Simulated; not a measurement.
# Mg_i (4-fold void) (0) in a 72-atom cell of MgH2 (P4_2/mnm), part 2 of 2

Wanted: the geometry of Mg_i (4-fold void) at charge 0 in MgH2 (P4_2/mnm), and the states that it brings. We take a cell of 72 host atoms with 1 Mg put in.

Plane-wave PAW DFT, PBEsol and r2SCAN; relaxation and single points of a defect supercell.

So far: Starting point; Relaxation, PBEsol.

## Step 2: Relaxation, PBEsol (continued)

Level of this step: plane-wave PAW DFT, PBEsol; relaxation of all atoms of a defect supercell.

Relaxation path:

```tsv
step	energy less that of the first step (eV)	largest force component (eV/Å)
1	0.0000	3.2670
2	-2.0648	1.4653
3	-2.7360	0.5589
4	-2.9197	0.2710
5	-3.0107	0.1014
6	-3.0571	0.2633
7	-3.0701	0.1346
8	-3.1012	0.0465
9	-3.1054	0.0225
10	-3.1061	0.0142
11	-3.1073	0.0059
```

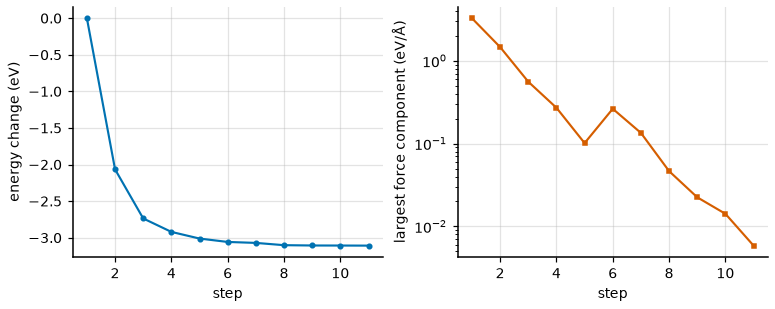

Energy and largest force along the relaxation.

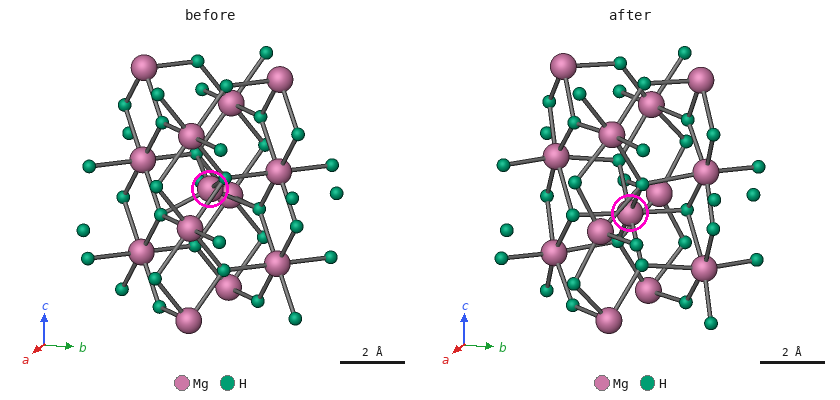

Before and after: the atoms that start within 5 Å of the centre. Mg73, which moves most, is ringed if it is among them. Bonds to atoms that aren't drawn are left out.

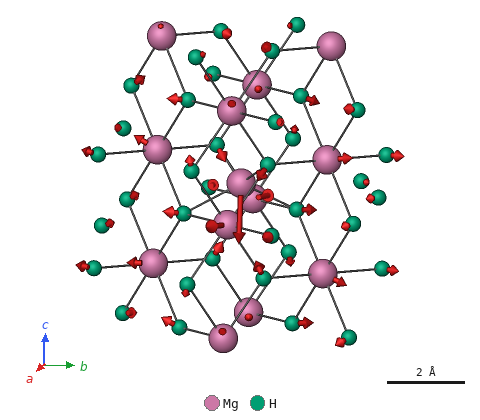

Displacements in the relaxation from the typed sites near the centre, exaggerated, the mean shift taken out; the longest in the cell stands for 0.75 Å. Bonds to atoms that aren't drawn are left out.

The atoms that moved most (Å, from the sites as typed, ahead of the random displacement, the mean shift of all atoms taken out):

```tsv
atom	dx	dy	dz	length
Mg73	0.010	-0.002	-0.749	0.749
Mg50	0.502	-0.166	0.042	0.530
Mg14	-0.481	0.157	-0.019	0.506
H30	0.097	0.120	0.218	0.268
H33	0.133	-0.215	0.034	0.255
H16	-0.088	-0.121	-0.205	0.254
H10	-0.149	-0.116	0.169	0.253
H36	0.145	0.124	-0.164	0.252
```

The largest force component ends at 0.0059 eV/Å, within the tolerance of 0.02 eV/Å. The energy fell by 3.11 eV, counted from the randomly displaced start.

Neighbours of Mg73 at the end:

```tsv
atom	distance (Å)
H33	1.867
H17	1.869
H10	1.955
H16	1.962
H30	1.963
H36	1.964
Mg14	2.734
Mg50	2.736
```

## Step 3: Single point on the relaxed structure

The relaxed structure is kept and the sampling changed to a 2×2×2 shifted mesh. This run also reports how far each state near the gap is spread, and the spin density at the nuclei.

The sampling is now a 2×2×2 shifted mesh.

Contents of q0_M2.point/input.yaml:

```yaml
crystal:
  checkpoint: "../q0_M2.relax.run"
  host: checkpoint
basis:
  ecutwfc: 420
  xc_grid: 2
hamiltonian:
  xc: pbesol
kpoints:
  mp_grid: { grid: [2, 2, 2], shift: [0.5, 0.5, 0.5] }
magnetization:
  spin_polarized: true
  initial_magnetization: 2
  spin_locking: { lock_magnetization: hard }
scf:
  occupations: { method: fermi_dirac, width: 0.01 }
  max_iter: 60
output:
  forces: true
  eigenvalues: true
  charged_corrections:
    epsilon: [4.16, 4.16, 4.21]
    static_epsilon: [11.89, 11.89, 8.5]
    defect_position: [0.25, 0.0, 0.75]
  eigenstates: { localisation: true }
  populations: true
  efg: {}
  band_densities: [{ bands: [v1, v1] }, { bands: [c1, c1] }]
  write_density: true
  write_potential: true
  volumetric_format: npy
checkpoint:
  read: "../q0_M2.relax.run"
  write: "../q0_M2.point.run"
  compress: false
  write_wavefunctions: false
  write_every: 100000
```

On the command line:

```
$ dft run input.yaml --threads 4 --pin off --max-ram 7536MiB --backend cpu --events-out ev --progress --plain --runs-dir out
```

Numbers of over 12 decimals in the logs are rounded to 6 here.

The log of the run:

```text
[...]
crystal.checkpoint: the structure is that of <dir>, a `relax` run, at its step 11: its result, under pbesol at a charge of 0 e; 73 atoms read, 0 with a starting moment; crystal.structure_sha256 for this input is
[...]
Crystal: 73 atoms, lattice volume = 723.489 Å³
Basis set: ecut = 420 eV, 14111 PW (Γ), exchange–correlation on 120×120×128 points (8 copies of the dense FFT grid, shifted against one another)
Bands: 223, of which v1, the nominal top of the filled ones, is band 149 counted from 1 (148 counted from 0)
Symmetry: 1 space group operations
[...]
k-points: 4 of 8 (time reversal used)
[...]
Stability of the state it starts from, as read at its close in the collinear treatment: not read negative (Ritz values of 1 − χ₀K, real part plus size of imaginary part, from 1.0 to 1.3, by its mixing steps under no symmetry); [...]
Starting moments: Σ|m| = 2 μB on 73 of 73 sites; this step starts from the density that it was given
[...]
iter 1 solved again at ethr=3.37e-6 eV; its pass at ethr=3.10e-3 eV (dr2=1.00e-2 eV) is discarded
[...]
SCF iter   7: F=-48561.790424 eV  HF=-48561.790424 eV  |F-HF|=4.51e-10  |Δ(HF+E_count)|=   1.05e-8  Δρ=2.33e-7 (↑2.33e-7 ↓1.82e-7)  dr2=1.90e-9  dr2_m=1.13e-10  M=2.000 μB ∫|m|=2.108 μB  ethr=1.04e-11  ⟨swp⟩=6.0  Hψ=6977  notcnv=0
SCF 1 converged in 7 iterations: F = -48561.790424 eV  dr2 = 1.90e-9
[...]
SCF converged after 7 iterations
[...]
Magnetization: 2.0000 μB (150.0000 up, 148.0000 down)
Absolute magnetization: 2.1077 μB (∫|ρ↑−ρ↓|, with the PAW one-centre terms)
[...]
Per-site moments (μB) at R_I (Å): [(0.00862328, 0.794512), (0.00781171, 0.796494), (0.00162425, 0.773191), [... 70 left out ...]
Free energy (F): -48561.790424 eV
[...]
Internal energy: -48561.790161 eV  (E = F + TS)
E sigma→0 (E₀):  -48561.790292 eV
Entropy (-TS):   -0.000263 eV (-0.004 meV/atom)
Fermi energy:    6.044589 (↑ 6.292449, ↓ 4.037347) eV
[...]
--- Forces (eV/Å), atoms counted from 1 ---
  atom   1  Mg    -0.00751109     0.01624653     0.01640962
  atom   2  Mg    -0.01317529     0.01396533     0.01802825
  [... 7 atoms left out ...]
  atom  10  H      0.05375058    -0.02819276     0.02085620
  [... 2 atoms left out ...]
  atom  13  Mg    -0.01262024     0.01529745    -0.01750490
  atom  14  Mg     0.03187034     0.04325899     0.05021673
  [... 1 atom left out ...]
  atom  16  H     -0.01852638    -0.01441784     0.04481900
  atom  17  H     -0.02867916    -0.03177012    -0.00057840
  [... 12 atoms left out ...]
  atom  30  H      0.01262206     0.00854578    -0.04168929
  atom  31  Mg     0.00074063     0.00371570    -0.02966671
  [... 1 atom left out ...]
  atom  33  H      0.03385822     0.03956387    -0.00341570
  [... 2 atoms left out ...]
  atom  36  H     -0.03959035     0.02034543    -0.01549348
  [... 36 atoms left out ...]
  atom  73  Mg    -0.00528758     0.00441524     0.00458567
  max |Σ_I F_I| component: 4.06e-6 eV/Å
--- PAW observables at the nuclei: V_zz in 10²¹ V/m², potentials from the cell's mean, atoms counted from 1 ---
  [... 18 lines on atoms farther from the defect left out ...]
  atom  10  H  V_zz =    -0.340649   η = 0.9115   by run symmetry: allowed
            electrostatic potential = -38.112144 V   contact ρ = 2.741711 e/Å³   contact ρ_s (e/Å³): all electrons -0.027085, valence -0.027262
  [... 4 lines on atoms farther from the defect left out ...]
  atom  13  Mg V_zz =    -0.947701   η = 0.5606   by run symmetry: allowed
[...]
atom  14  Mg V_zz =    -1.401680   η = 0.6398   by run symmetry: allowed
[...]
atom  16  H  V_zz =    -0.309298   η = 0.6560   by run symmetry: allowed
[...]
atom  17  H  V_zz =    +0.165460   η = 0.7271   by run symmetry: allowed
[...]
atom  30  H  V_zz =    -0.308886   η = 0.6387   by run symmetry: allowed
[...]
atom  31  Mg V_zz =    -0.836503   η = 0.5408   by run symmetry: allowed
[...]
atom  33  H  V_zz =    +0.170017   η = 0.6040   by run symmetry: allowed
[...]
atom  36  H  V_zz =    -0.329608   η = 0.8774   by run symmetry: allowed
[...]
atom  73  Mg V_zz =    -1.094961   η = 0.7381   by run symmetry: allowed
[...]
--- Band table (eV; the first three rows and the last of 8) ---
[...]
[... further k-points left out ...]
--- Löwdin populations: 73 sites ---
  site symbol       q [e]    m [muB]
     0     Mg      8.6014     0.0557
     1     Mg      8.6085     0.0575
  [... 7 atoms left out ...]
     9      H      1.6466    -0.0038
  [... 2 atoms left out ...]
    12     Mg      8.6320     0.0667
    13     Mg      8.6527     0.0717
  [... 1 atom left out ...]
    15      H      1.6462    -0.0035
    16      H      1.6382    -0.0016
  [... 12 atoms left out ...]
    29      H      1.6475    -0.0032
    30     Mg      8.6384     0.0761
  [... 1 atom left out ...]
    32      H      1.6362    -0.0017
  [... 2 atoms left out ...]
    35      H      1.6474    -0.0038
  [... 36 atoms left out ...]
    72     Mg      8.6628     0.0179
  spilling = 0.009788 (of n_electrons = 298.000000)
--- Band densities, each state counted as filled ---
  window                                       electrons  max residual (eV)  cut levels
  bands: [v1, v1]                    1.000000 + 1.000000             4.0e-4           0
  bands: [c1, c1]                    1.000000 + 1.000000             5.0e-4           0
```

Wall time 51 s (4 threads of Intel Xeon 6975P-C (Granite Rapids), shared host); peak memory 3.3 GiB.

Under PBEsol at a 2×2×2 shifted mesh the largest force component on this structure is 0.07 eV/Å.

States next to the filling edge at the first k-point, on the run's own zero (eigenstates.tsv). The participation number counts the atoms that a state is spread over, of 73; bands count from 0.

```tsv
spin	band	energy (eV)	occupation	participation	largest share on	share
down	142	1.785	1.00	35.5	H34	0.07
down	143	1.876	1.00	28.6	H15	0.07
down	144	1.925	1.00	27.3	H27	0.06
down	145	1.974	1.00	40.9	H45	0.05
down	146	2.023	1.00	32.8	H60	0.07
down	147	2.230	1.00	39.5	H42	0.04
down	148	5.858	0.00	69.2	Mg13	0.02
down	149	6.321	0.00	49.0	H10	0.04
down	150	6.540	0.00	53.7	H36	0.04
down	151	6.557	0.00	59.0	Mg14	0.04
down	152	6.742	0.00	64.4	H48	0.03
up	144	1.894	1.00	27.5	H27	0.06
up	145	1.945	1.00	41.3	H45	0.05
up	146	1.994	1.00	32.8	H60	0.07
up	147	2.202	1.00	39.4	H42	0.04
up	148	5.708	1.00	68.2	Mg13	0.02
up	149	6.086	1.00	45.7	H10	0.04
up	150	6.376	0.00	52.2	H36	0.04
up	151	6.444	0.00	59.2	H17	0.03
up	152	6.609	0.00	64.2	H48	0.03
up	153	6.704	0.00	60.9	H69	0.03
up	154	6.796	0.00	61.0	H30	0.03
```

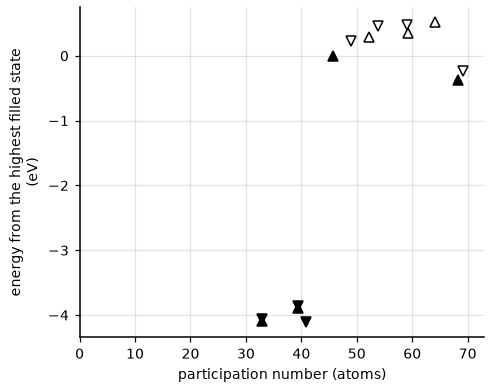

States next to the filling edge at the first k-point: energy against spread. Filled marks are occupied, open marks empty; triangles up and down are the spins.

Under PBEsol at the first k-point of a 2×2×2 shifted mesh, the highest filled state is spin up, spread over 46 of 73 atoms, and the lowest empty one, 0.23 eV below it, is spin down, spread over 69 of 73 atoms.

Valence electrons by atom (Löwdin), nearest atoms first, with the excess over far atoms of the same element, which can also hold differences between inequivalent host sites (the log counts sites from 0):

```tsv
atom	distance from the centre (Å)	electrons	excess
Mg73	0.75	8.663	0.075
H36	1.54	1.647	-0.022
H16	1.59	1.646	-0.023
H33	2.00	1.636	-0.033
H17	2.02	1.638	-0.031
H30	2.51	1.648	-0.022
H10	2.54	1.647	-0.022
Mg31	2.59	8.638	0.050
```

The atoms' spheres hold 0.29 of the 2 μB, none over 0.02 μB.

Contact couplings A = (2/3) μ0 ge μB gN μN ρs / (2S h), for each element's most abundant magnetic isotope:

```tsv
atom	isotope	distance from the centre (Å)	contact spin density (e/Å³)	A (MHz)
Mg50	25Mg	2.84	1.12	-22.8
Mg14	25Mg	2.83	1.03	-20.8
Mg31	25Mg	2.59	0.975	-19.8
Mg7	25Mg	3.40	0.964	-19.6
Mg13	25Mg	2.60	0.869	-17.6
Mg25	25Mg	3.36	0.869	-17.6
Mg38	25Mg	3.13	0.831	-16.9
Mg8	25Mg	4.34	0.795	-16.1
Mg19	25Mg	4.41	0.751	-15.2
Mg1	25Mg	4.36	0.738	-15.0
```

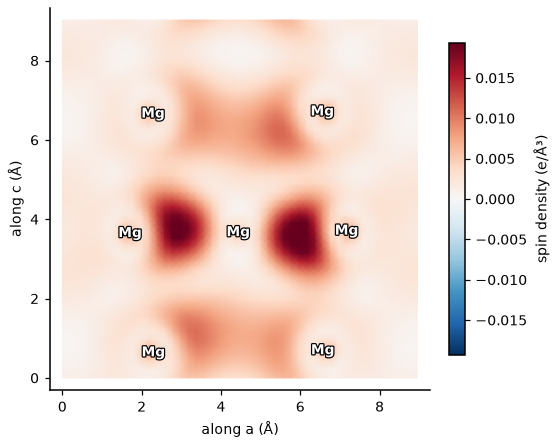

Spin density in the ac plane at fractional y = 0.000, through the centre, with atoms of Mg within 0.45 Å of it.

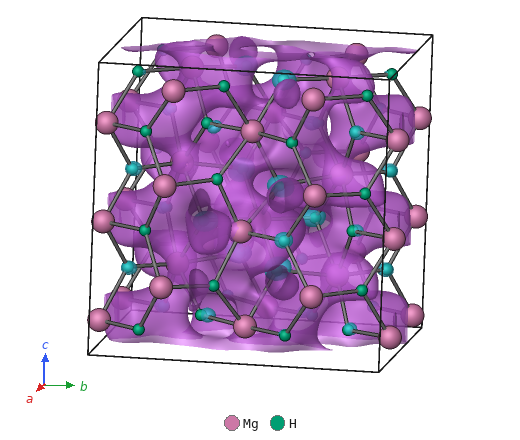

Surfaces of spin density = ±0.0039 e/Å³, which hold about 50 % of the integral of its size. The two colours are the two signs.

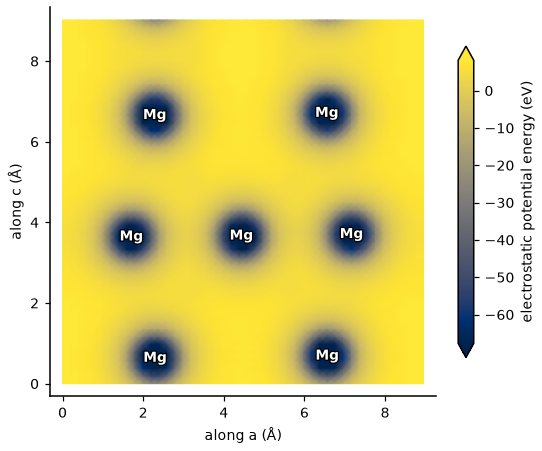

Electrostatic potential energy in the ac plane at fractional y = 0.000, through the centre, with atoms of Mg within 0.45 Å of it. With pseudopotentials it is smooth inside the atoms' cores, unlike the true potential.

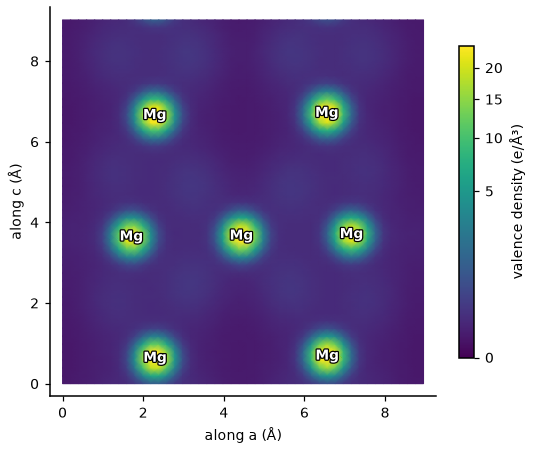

Valence density in the ac plane at fractional y = 0.000, through the centre, with atoms of Mg within 0.45 Å of it. It is the smooth field of the valence electrons, not physical close to the nuclei. The colour scale is stretched toward low values.

## Step 4: Single point, r2SCAN

r2SCAN on the same structure is run to see how far the result rests on the functional, though not on the errors that semilocal functionals share; the sampling changes too, to one point at (¼, ¼, ¼), so differences hold both changes.

The sampling is now one point at (¼, ¼, ¼).

Contents of q0_M2.r2scan/input.yaml:

```yaml
crystal:
  checkpoint: "../q0_M2.relax.run"
  host: checkpoint
basis:
  ecutwfc: 500
  xc_grid: 2
hamiltonian:
  xc: r2scan
kpoints:
  mp_grid: { grid: [1, 1, 1], shift: [0.25, 0.25, 0.25] }
magnetization:
  spin_polarized: true
  initial_magnetization: 2
  spin_locking: { lock_magnetization: hard }
scf:
  occupations: { method: fermi_dirac, width: 0.01 }
  max_iter: 60
output:
  forces: true
  eigenvalues: true
  charged_corrections:
    epsilon: [4.16, 4.16, 4.21]
    static_epsilon: [11.89, 11.89, 8.5]
    defect_position: [0.25, 0.0, 0.75]
checkpoint:
  write: "../q0_M2.r2scan.run"
  compress: false
  write_wavefunctions: false
  write_every: 100000
```

The log of the run:

```text
[...]
Warning: This run holds its total moment fixed (magnetization.spin_locking.lock_magnetization: hard) and mixes its density by anderson or broyden (scf.mixing.algorithm, typed or taken by auto). [...]
[...]
Crystal: 73 atoms, lattice volume = 723.489 Å³
Basis set: ecut = 500 eV, 18381 PW (Γ), exchange–correlation on 144×144×144 points (8 copies of the dense FFT grid, shifted against one another)
Bands: 223, of which v1, the nominal top of the filled ones, is band 149 counted from 1 (148 counted from 0)
Symmetry: 1 space group operations
[...]
k-points: 1
[...]
Starting moments: Σ|m| = 2 μB on 73 of 73 sites
[...]
E sigma→0 (E₀):  -48939.967324 eV
Fermi energy:    6.393298 (↑ 6.625491, ↓ 4.127143) eV
[...]
--- Forces (eV/Å), atoms counted from 1 ---
  atom   1  Mg     0.01870701    -0.00124445     0.00987622
  atom   2  Mg    -0.02998493     0.02603210    -0.01566610
  [... 7 atoms left out ...]
  atom  10  H     -0.04951006    -0.02482678    -0.03261096
  [... 2 atoms left out ...]
  atom  13  Mg    -0.00912810    -0.02406767     0.01063370
  atom  14  Mg    -0.00065056    -0.01153356     0.00113802
  [... 1 atom left out ...]
  atom  16  H     -0.03277634    -0.03540190     0.02052097
  atom  17  H      0.09844223    -0.06983757     0.01461811
  [... 12 atoms left out ...]
  atom  30  H      0.02483671     0.02828007    -0.01414984
  atom  31  Mg     0.00876616     0.01863378     0.01079387
  [... 1 atom left out ...]
  atom  33  H     -0.10272348     0.06735071    -0.01376384
  [... 2 atoms left out ...]
  atom  36  H      0.04620355     0.02550844     0.01982580
  [... 36 atoms left out ...]
  atom  73  Mg     0.01382660     0.00332461     0.00842893
  max |Σ_I F_I| component: 2.99e-3 eV/Å
--- Band table (eV) ---
[...]
[key lines of the parts left out:]
SCF converged after 15 iterations
Magnetization: 2.0000 μB (150.0000 up, 148.0000 down)
Free energy (F): -48939.967324 eV
```

Elapsed: 23 s, on 4 threads; peak memory 2.6 GiB; 88 s of CPU time.

Under r2SCAN at one point at (¼, ¼, ¼) the largest force component on this structure is 0.10 eV/Å, so it isn't at rest in these settings.

The atoms' spheres hold 0.29 of the 2 μB, none over 0.02 μB.

From the caveats of place-levels on the PBEsol run of this state at a 2×2×2 shifted mesh, each cut to its opening words:

- charge 0 (2 μB): its alignment with the host at atomic sites is doubtful: the mean over the far sites moves by -0.0726 eV from their farther parts to their nearer, more than [...]
- charge 0 (2 μB): its sublattices stand up to 0.1537 Å off the host's, which by the two runs' forces adds about -0.02 eV to its energy against the host's, and moves the band [...]
- charge 0 (2 μB): its displacements don't fall off away from the defect: farther atoms stand 0.073 Å off the host's places
- charge 0 (2 μB): its moments are held at its close (magnetization.spin_locking), by a field of 0.200 eV a Bohr magneton, and its energy and levels are of the state that this [...]

## Step 5: Summary of results

```yaml
charge: 0
total_moment: 2.00 μB, locked in the input
energy_over_the_lowest_state_of_this_charge_uncorrected: 0.46 eV
energy_gained_in_the_first_finished_relaxation_of_this_state_as_set_up: 3.11 eV, from the start as set up
largest_displacement_from_the_places_given_at_the_start_pbesol: 0.75 Å
neighbours_of_mg73_pbesol: H 1.87, H 1.87, H 1.95, H 1.96, H 1.96, H 1.96 Å
highest_filled_state_at_the_first_k_point: spin up, spread over 46 of 73 atoms
lowest_empty_state_at_the_first_k_point: 0.23 eV below it, spin down, spread over 69 of 73 atoms
```

What this shows: At charge 0 the cell relaxes by 3.11 eV from its start (a figure that depends in part on that start) in its first finished relaxation; after the last one (PBEsol) atoms stand up to 0.75 Å from the places given at the start; at the first k-point the highest filled state is spread over 46 of 73 atoms and the lowest empty one lies 0.23 eV below it. place-levels (PBEsol) holds charge 0 at 0 μB (lowest) and 2 μB (0.46 eV over the lowest), and puts (+1/0) at 3.38 eV and (0/−1) at 3.63 eV (with band filling) above the valence top, with a gap of 3.47 eV. Another run of this charge, with another spin or start, lies 0.46 eV lower under PBEsol at a 2×2×2 shifted mesh, so this is not the ground state. The energy fell by 3.107 eV from the randomly displaced start; against the sites as typed, Mg73 ends farthest off, by 0.75 Å, once the mean shift is taken out. Mg73 ends 0.75 Å from where it was put, so the defect's name tells the start alone. Under PBEsol the spin or a carrier reads as spread out; as far as it is, those hyperfine couplings shrink as the cell grows and aren't those of a centre alone. What this leaves open: the images are only 9.0 Å apart; PBEsol makes the gap too small and tends to spread out bound carriers.

[Logs are printed without paths, hosts, clocks, repeated set-up lines and the standing remarks that a program may print on its own settings, such as how far it seeks lower states.]

[Hosts, paths, dates, database ids (printed as entryN), source tags and the programs' standing remarks are cut or masked in the printed files.]

[A defect's name tells the site on which it was built; relaxed atoms can leave that site.]

[For some hosts the program warned that the k-mesh of the response run may be too coarse for force constants and the static dielectric constant; such warnings are not shown here.]
